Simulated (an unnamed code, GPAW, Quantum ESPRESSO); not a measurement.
# Bands by layer and vacuum level of monolayer GaS, part 6 of 8

Aim: the bands that angle-resolved photoemission would see on monolayer GaS, and the vacuum level.

unnamed code, Quantum ESPRESSO 7.5 and GPAW 26.7.0; DFT, LDA, plane-wave PAW, default files, scalar-relativistic (the session's first sound run).

So far. Step 4 (Bands by layer): The largest force component on a free atom is 0.084 eV/Å. The relaxation held a dispersion term that this run leaves out, so the two needn't agree; the term doesn't enter the levels.

## 8. Quantum ESPRESSO: bands

Level of this step: DFT, LDA, plane waves, ultrasoft GBRV pseudopotentials, scalar-relativistic (Quantum ESPRESSO).

The bands are solved at chosen points on the fixed potential, and their plane-wave coefficients give each state's share by layer.

Contents of bands.in:

```
&control
  calculation = 'bands'
  prefix = 'pes'
  outdir = './tmp'
  pseudo_dir = './pp'
  verbosity = 'high'
/
&system
  ibrav = 0
  nat = 4
  ntyp = 2
  ecutwfc = 40.0
  ecutrho = 200.0
  occupations = 'smearing'
  nbnd = 33
  smearing = 'fd'
  degauss = 0.00147
/
&electrons
  conv_thr = 2.4e-08
  mixing_beta = 0.3
  electron_maxstep = 120
  mixing_mode = 'local-TF'
  diago_full_acc = .true.
/
ATOMIC_SPECIES
S 32.0600 s_lda_v1.4.uspp.F.UPF
Ga 69.7230 ga_lda_v1.4.uspp.F.UPF
CELL_PARAMETERS angstrom
 3.603648694 0.000000000 0.000000000
 -1.801824347 3.120851315 0.000000000
 0.000000000 0.000000000 19.567396309
ATOMIC_POSITIONS crystal
S 0.333333333 0.666666667 0.613844473
Ga 0.666666667 0.333333333 0.560954771
Ga 0.666666667 0.333333333 0.439045229
S 0.000000000 0.000000000 0.386155527
K_POINTS crystal
48
 0.33333333 0.33333333 0.00000000 1
 0.31666667 0.31666667 0.00000000 1
 0.30000000 0.30000000 0.00000000 1
 0.28333333 0.28333333 0.00000000 1
 0.26666667 0.26666667 0.00000000 1
 0.25000000 0.25000000 0.00000000 1
 ! [... 40 more points ...]
 0.36666667 0.26666667 0.00000000 1
 0.35000000 0.30000000 0.00000000 1
```

The run is started by

```bash
$ OMP_NUM_THREADS=1 mpirun -n 4 pw.x -nk 4 -in bands.in > bands.out
```

The program printed:

```text
[banner, memory and clock lines left out]
Program PWSCF v.7.5 starts

          URL

     Atomic positions and unit cell read from directory:
     ./tmp/pes.save/

     Message from routine setup:
     using ibrav=0 with symmetry is DISCOURAGED, use correct ibrav instead

     G-vector sticks info

     bravais-lattice index     =            0
     lattice parameter (alat)  =       6.8099  a.u.
     unit-cell volume          =    1485.0640 (a.u.)^3
     number of atoms/cell      =            4
     number of atomic types    =            2
     number of electrons       =        50.00
     number of Kohn-Sham states=           33
     kinetic-energy cutoff     =      40.0000  Ry
     charge density cutoff     =     200.0000  Ry
     Exchange-correlation=  SLA  PZ   NOGX NOGC
                           (   1   1   0   0   0   0   0)

     celldm(1)=   6.809909  celldm(2)=   0.000000  celldm(3)=   0.000000
     celldm(4)=   0.000000  celldm(5)=   0.000000  celldm(6)=   0.000000

     crystal axes: (cart. coord. in units of alat)
               a(1) = (   1.000000   0.000000   0.000000 )
               a(2) = (  -0.500000   0.866025   0.000000 )
               a(3) = (   0.000000   0.000000   5.429885 )

     reciprocal axes: (cart. coord. in units 2 pi/alat)
               b(1) = (  1.000000  0.577350 -0.000000 )
               b(2) = (  0.000000  1.154701  0.000000 )
               b(3) = (  0.000000 -0.000000  0.184166 )

     PseudoPot. # 1 for S  read from file:
     ./pp/s_lda_v1.4.uspp.F.UPF
     Pseudo is Ultrasoft + core correction, Zval =  6.0
     Generated by new atomic code, or converted to UPF format
     Using radial grid of  907 points,  6 beta functions with:
                l(1) =   0
                l(2) =   0
                l(3) =   1
                l(4) =   1
                l(5) =   2
                l(6) =   2
     Q(r) pseudized with  8 coefficients,  rinner =    1.300   1.300   1.300
                                                       1.300   1.300

     PseudoPot. # 2 for Ga read from file:
     ./pp/ga_lda_v1.4.uspp.F.UPF
     Pseudo is Ultrasoft + core correction, Zval = 19.0
     Generated by new atomic code, or converted to UPF format
     Using radial grid of  871 points,  6 beta functions with:
                l(1) =   0
                l(2) =   0
                l(3) =   1
                l(4) =   1
                l(5) =   2
                l(6) =   2
     Q(r) pseudized with  8 coefficients,  rinner =    1.250   1.250   1.250
                                                       1.250   1.250

     atomic species   valence    mass     pseudopotential
     S                 6.00    32.06000     S ( 1.00)
     Ga               19.00    69.72300     Ga( 1.00)

     12 Sym. Ops., with inversion, found ( 6 have fractional translation)

                                    s                        frac. trans.

      isym =  1     identity

 cryst.   s( 1) = (     1          0          0      )
                  (     0          1          0      )
                  (     0          0          1      )

 cart.    s( 1) = (  1.0000000  0.0000000  0.0000000 )
                  (  0.0000000  1.0000000  0.0000000 )
                  (  0.0000000  0.0000000  1.0000000 )

      isym =  2     180 deg rotation - cart. axis [1,0,0]

 cryst.   s( 2) = (     1          0          0      )    f =( -0.3333333 )
                  (    -1         -1          0      )       (  0.3333333 )
                  (     0          0         -1      )       (  0.0000000 )

 cart.    s( 2) = (  1.0000000  0.0000000  0.0000000 )    f =( -0.5000000 )
                  (  0.0000000 -1.0000000  0.0000000 )       (  0.2886751 )
                  (  0.0000000  0.0000000 -1.0000000 )       (  0.0000000 )

      isym =  3     120 deg rotation - cryst. axis [0,0,1]

 cryst.   s( 3) = (     0          1          0      )
                  (    -1         -1          0      )
                  (     0          0          1      )

 cart.    s( 3) = ( -0.5000000 -0.8660254  0.0000000 )
                  (  0.8660254 -0.5000000  0.0000000 )
                  (  0.0000000  0.0000000  1.0000000 )

      isym =  4     120 deg rotation - cryst. axis [0,0,-1]

 cryst.   s( 4) = (    -1         -1          0      )
                  (     1          0          0      )
                  (     0          0          1      )

 cart.    s( 4) = ( -0.5000000  0.8660254  0.0000000 )
                  ( -0.8660254 -0.5000000  0.0000000 )
                  (  0.0000000  0.0000000  1.0000000 )

      isym =  5     180 deg rotation - cryst. axis [0,1,0]

 cryst.   s( 5) = (    -1         -1          0      )    f =( -0.3333333 )
                  (     0          1          0      )       (  0.3333333 )
                  (     0          0         -1      )       (  0.0000000 )

 cart.    s( 5) = ( -0.5000000 -0.8660254  0.0000000 )    f =( -0.5000000 )
                  ( -0.8660254  0.5000000  0.0000000 )       (  0.2886751 )
                  (  0.0000000  0.0000000 -1.0000000 )       (  0.0000000 )

      isym =  6     180 deg rotation - cryst. axis [1,1,0]

 cryst.   s( 6) = (     0          1          0      )    f =( -0.3333333 )
                  (     1          0          0      )       (  0.3333333 )
                  (     0          0         -1      )       (  0.0000000 )

 cart.    s( 6) = ( -0.5000000  0.8660254  0.0000000 )    f =( -0.5000000 )
                  (  0.8660254  0.5000000  0.0000000 )       (  0.2886751 )
                  (  0.0000000  0.0000000 -1.0000000 )       (  0.0000000 )

      isym =  7     inversion

 cryst.   s( 7) = (    -1          0          0      )    f =( -0.3333333 )
                  (     0         -1          0      )       (  0.3333333 )
                  (     0          0         -1      )       (  0.0000000 )

 cart.    s( 7) = ( -1.0000000  0.0000000  0.0000000 )    f =( -0.5000000 )
                  (  0.0000000 -1.0000000  0.0000000 )       (  0.2886751 )
                  (  0.0000000  0.0000000 -1.0000000 )       (  0.0000000 )

      isym =  8     inv. 180 deg rotation - cart. axis [1,0,0]

 cryst.   s( 8) = (    -1          0          0      )
                  (     1          1          0      )
                  (     0          0          1      )

 cart.    s( 8) = ( -1.0000000  0.0000000  0.0000000 )
                  (  0.0000000  1.0000000  0.0000000 )
                  (  0.0000000  0.0000000  1.0000000 )

      isym =  9     inv. 120 deg rotation - cryst. axis [0,0,1]

 cryst.   s( 9) = (     0         -1          0      )    f =( -0.3333333 )
                  (     1          1          0      )       (  0.3333333 )
[...]
k(    1) = (   0.3333333   0.5773503   0.0000000), wk =   0.0416667
        k(    2) = (   0.3166667   0.5484828   0.0000000), wk =   0.0416667
        k(    3) = (   0.3000000   0.5196152   0.0000000), wk =   0.0416667
        k(    4) = (   0.2833333   0.4907477   0.0000000), wk =   0.0416667
        k(    5) = (   0.2666667   0.4618802   0.0000000), wk =   0.0416667
        k(    6) = (   0.2500000   0.4330127   0.0000000), wk =   0.0416667
        k(    7) = (   0.2333333   0.4041452   0.0000000), wk =   0.0416667
        k(    8) = (   0.2166667   0.3752777   0.0000000), wk =   0.0416667
        k(    9) = (   0.2000000   0.3464102   0.0000000), wk =   0.0416667
        k(   10) = (   0.1833333   0.3175426   0.0000000), wk =   0.0416667
        k(   11) = (   0.1666667   0.2886751   0.0000000), wk =   0.0416667
        k(   12) = (   0.1500000   0.2598076   0.0000000), wk =   0.0416667
        k(   13) = (   0.1333333   0.2309401   0.0000000), wk =   0.0416667
        k(   14) = (   0.1166667   0.2020726   0.0000000), wk =   0.0416667
        k(   15) = (   0.1000000   0.1732051   0.0000000), wk =   0.0416667
        k(   16) = (   0.0833333   0.1443376   0.0000000), wk =   0.0416667
[...]
cryst. coord.
[...]
k(   41) = (   0.4666667   0.0666667   0.0000000), wk =   0.0416667
        k(   42) = (   0.4500000   0.1000000   0.0000000), wk =   0.0416667
        k(   43) = (   0.4333333   0.1333333   0.0000000), wk =   0.0416667
        k(   44) = (   0.4166667   0.1666667   0.0000000), wk =   0.0416667
        k(   45) = (   0.4000000   0.2000000   0.0000000), wk =   0.0416667
        k(   46) = (   0.3833333   0.2333333   0.0000000), wk =   0.0416667
        k(   47) = (   0.3666667   0.2666667   0.0000000), wk =   0.0416667
        k(   48) = (   0.3500000   0.3000000   0.0000000), wk =   0.0416667

     Dense  grid:    71063 G-vectors     FFT dimensions: (  36,  36, 180)

     Smooth grid:    50843 G-vectors     FFT dimensions: (  27,  27, 150)

     The potential is recalculated from file :
     ./tmp/pes.save/charge-density

     negative rho (up, down):  3.413E-04 0.000E+00
     Starting wfcs are   32 randomized atomic wfcs +    1 random wfcs

     Band Structure Calculation
     Davidson diagonalization with overlap

     Computing kpt #:     1  of    12 on this pool

     Computing kpt #:     2  of    12 on this pool

     Computing kpt #:     3  of    12 on this pool

     Computing kpt #:     4  of    12 on this pool

     Computing kpt #:     5  of    12 on this pool

     Computing kpt #:     6  of    12 on this pool

     Computing kpt #:     7  of    12 on this pool

     Computing kpt #:     8  of    12 on this pool

     Computing kpt #:     9  of    12 on this pool

     Computing kpt #:    10  of    12 on this pool

     Computing kpt #:    11  of    12 on this pool

     Computing kpt #:    12  of    12 on this pool

     ethr =  4.80E-11,  avg # of iterations = 67.0

     End of band structure calculation

          k = 0.3333 0.5774 0.0000 (  6339 PWs)   bands (ev):

   -94.7920 -94.7920 -94.7904 -94.7904 -94.7611 -94.7404 -16.0079 -16.0079
   -15.8541 -15.7289 -15.7289 -15.6214 -15.6214 -15.5339 -15.5339 -15.3666
   -12.9159 -12.9159  -8.4321  -7.4575  -5.7083  -5.7083  -3.4293  -3.4293
    -2.9506   2.0371   2.0371   2.5342   5.6129   6.3031   6.3031   6.3187
     7.0804

          k = 0.3167 0.5485 0.0000 (  6361 PWs)   bands (ev):

   -94.7921 -94.7920 -94.7905 -94.7904 -94.7611 -94.7404 -16.0102 -16.0052
   -15.8541 -15.7328 -15.7245 -15.6246 -15.6183 -15.5378 -15.5300 -15.3668
   -12.9371 -12.9160  -8.4275  -7.4585  -5.6814  -5.6708  -3.5290  -3.3977
    -2.8924   2.0110   2.0640   2.5541   5.5303   6.0921   6.2513   6.4407
     7.0157

          k = 0.3000 0.5196 0.0000 (  6353 PWs)   bands (ev):

   -94.7921 -94.7919 -94.7905 -94.7904 -94.7612 -94.7404 -16.0117 -16.0018
   -15.8542 -15.7360 -15.7202 -15.6276 -15.6159 -15.5416 -15.5264 -15.3675
   -12.9833 -12.9378  -8.4069  -7.4500  -5.6001  -5.5723  -3.7060  -3.3800
    -2.7620   2.0192   2.0628   2.6115   5.3575   5.8371   6.1581   6.3615
     7.0048

          k = 0.2833 0.4907 0.0000 (  6345 PWs)   bands (ev):

   -94.7921 -94.7919 -94.7904 -94.7903 -94.7611 -94.7405 -16.0123 -15.9976
   -15.8544 -15.7385 -15.7161 -15.6305 -15.6141 -15.5451 -15.5229 -15.3690
   -13.0560 -12.9836  -8.3620  -7.4163  -5.4728  -5.4266  -3.9100  -3.3790
    -2.6043   2.0504   2.0612   2.6867   5.1630   5.5959   6.0543   6.1112
     7.1730

          k = 0.2667 0.4619 0.0000 (  6345 PWs)   bands (ev):

[...]
7.0599

          k = 0.2500 0.4330 0.0000 (  6345 PWs)   bands (ev):

[...]
6.8565

          k = 0.2333 0.4041 0.0000 (  6351 PWs)   bands (ev):

[...]
6.6279

          k = 0.2167 0.3753 0.0000 (  6345 PWs)   bands (ev):

[...]
6.4044

          k = 0.2000 0.3464 0.0000 (  6337 PWs)   bands (ev):

[...]
6.2082

          k = 0.1833 0.3175 0.0000 (  6323 PWs)   bands (ev):

[...]
6.0663

          k = 0.1667 0.2887 0.0000 (  6327 PWs)   bands (ev):

[...]
6.0116

          k = 0.1500 0.2598 0.0000 (  6327 PWs)   bands (ev):

[...]
6.0069

          k = 0.1333 0.2309 0.0000 (  6323 PWs)   bands (ev):

[...]
5.9377

          k = 0.1167 0.2021 0.0000 (  6333 PWs)   bands (ev):

[...]
5.8249

          k = 0.1000 0.1732 0.0000 (  6309 PWs)   bands (ev):

[...]
5.6846

          k = 0.0833 0.1443 0.0000 (  6301 PWs)   bands (ev):

[...]
5.4698

[...]
k = 0.4667 0.3464 0.0000 (  6380 PWs)   bands (ev):

[...]
7.5113

          k = 0.4500 0.3753 0.0000 (  6364 PWs)   bands (ev):

[...]
7.6968

          k = 0.4333 0.4041 0.0000 (  6372 PWs)   bands (ev):

[...]
7.8419

          k = 0.4167 0.4330 0.0000 (  6373 PWs)   bands (ev):

[...]
7.7463

          k = 0.4000 0.4619 0.0000 (  6351 PWs)   bands (ev):

[...]
7.5833

          k = 0.3833 0.4907 0.0000 (  6353 PWs)   bands (ev):

[...]
7.3898

          k = 0.3667 0.5196 0.0000 (  6357 PWs)   bands (ev):

   -94.7921 -94.7920 -94.7905 -94.7903 -94.7612 -94.7404 -16.0123 -16.0026
   -15.8540 -15.7373 -15.7187 -15.6286 -15.6144 -15.5421 -15.5260 -15.3672
   -12.9658 -12.9330  -8.4319  -7.4854  -5.5775  -5.5624  -3.5480  -3.5188
    -2.7821   1.8865   2.2242   2.5482   5.1049   5.8825   6.2056   6.2807
     7.2075

          k = 0.3500 0.5485 0.0000 (  6361 PWs)   bands (ev):

   -94.7921 -94.7920 -94.7904 -94.7904 -94.7612 -94.7405 -16.0103 -16.0053
   -15.8541 -15.7332 -15.7241 -15.6249 -15.6180 -15.5379 -15.5299 -15.3668
   -12.9340 -12.9162  -8.4307  -7.4632  -5.6744  -5.6733  -3.4710  -3.4539
    -2.8944   1.9732   2.1065   2.5452   5.4869   6.1036   6.3241   6.3270
     7.1010

     XML data file, pseudopotentials, collected wavefunctions

```

Hardware: 4 MPI ranks of Arm Neoverse V1, shared host.

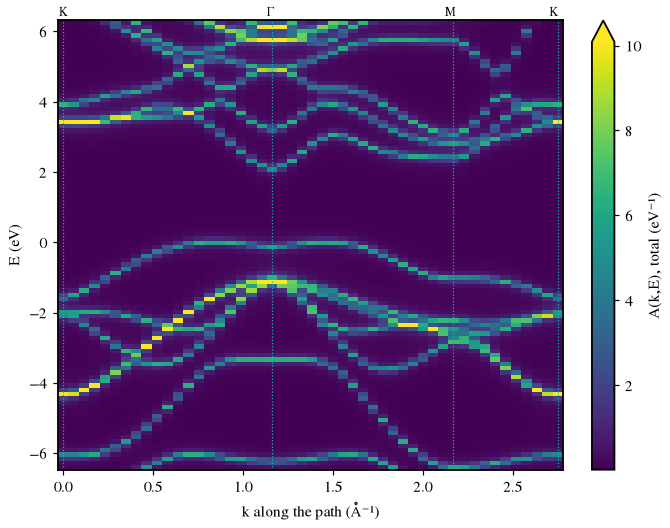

A(k,E), total over k along the path and E. Zero: valence-band maximum.

Peaks of A(k,E) at the labelled points: for each region the eleven nearest the zero at most, each over 6 % of that point's highest, and the highest may be left out; weight and spread sum the levels within three half widths or 0.3 eV, so near peaks share levels. Peaks of the spectral function, the first 40 of 78 rows:

| point | weight on | E (eV) | A (1/eV) | weight near the peak | rms spread of levels (eV) |
| --- | --- | --- | --- | --- | --- |
| K | total | -6.07 | 6.371 | 1 | 0 |
| K | total | -4.33 | 12.48 | 2 | 0 |
| K | total | -2.05 | 12.61 | 2 | 0 |
| K | total | -1.57 | 6.45 | 1 | 0 |
| K | total | 3.43 | 12.54 | 2 | 0 |
| K | total | 3.91 | 6.266 | 1 | 0 |
| K | top | -6.07 | 2.88 | 0.452 | 0 |
| K | top | -4.33 | 5.398 | 0.865 | 0 |
| K | top | -2.05 | 5.19 | 0.826 | 0 |
| K | top | -1.57 | 1.484 | 0.226 | 0 |
| K | top | 3.43 | 3.058 | 0.486 | 0 |
| K | top | 3.91 | 2.192 | 0.352 | 0 |
| K | middle | -6.07 | 0.611 | 0.096 | 0 |
| K | middle | -4.33 | 1.684 | 0.27 | 0 |
| K | middle | -2.05 | 2.224 | 0.349 | 0 |
| K | middle | -1.57 | 3.482 | 0.548 | 0 |
| K | middle | 3.43 | 6.425 | 1.027 | 0 |
| K | middle | 3.91 | 1.881 | 0.296 | 0 |
| Γ | total | -6.23 | 6.37 | 1 | 0 |
| Γ | total | -3.33 | 6.224 | 1 | 0 |
| Γ | total | -1.15 | 15.8 | 4 | 0.044 |
| Γ | total | -1.07 | 16.06 | 4 | 0.044 |
| Γ | total | -0.13 | 6.368 | 1 | 0 |
| Γ | total | 2.11 | 6.285 | 1 | 0 |
| Γ | total | 3.23 | 6.404 | 1 | 0 |
| Γ | total | 4.93 | 12.51 | 2 | 0 |
| Γ | total | 5.75 | 12.36 | 2 | 0.008 |
| Γ | total | 6.15 | 12.95 | 2 | 0 |
| Γ | top | -6.23 | 1.345 | 0.211 | 0 |
| Γ | top | -3.33 | 2.556 | 0.411 | 0 |
| Γ | top | -1.15 | 7.491 | 1.907 | 0.044 |
| Γ | top | -1.07 | 7.691 | 1.907 | 0.044 |
| Γ | top | -0.13 | 2.404 | 0.376 | 0 |
| Γ | top | 2.11 | 2.715 | 0.432 | 0 |
| Γ | top | 3.23 | 2.841 | 0.444 | 0 |
| Γ | top | 4.93 | 4.006 | 0.64 | 0 |
| Γ | top | 5.75 | 4.211 | 0.685 | 0.008 |
| Γ | top | 6.15 | 5.3 | 0.821 | 0 |
| Γ | middle | -6.23 | 3.68 | 0.578 | 0 |
| Γ | middle | -3.33 | 1.11 | 0.179 | 0 |

Levels are drawn here with a half width of 0.05 eV, so heights of A(k,E) don't compare between steps with other widths.

(Continued in part 7 of 8.)

[Logs are printed without paths, hosts, clocks, repeated set-up lines and the standing remarks that a program may print on its own settings, such as how far it seeks lower states.]

[Hosts, paths, dates, database ids (printed as entryN), source tags and the programs' standing remarks are cut or masked in the printed files.]

[Maps of the electrostatic potential energy from the unnamed code leave out the sawtooth potential of an applied field or a dipole correction, so their vacuum need not be flat; work functions include it.]
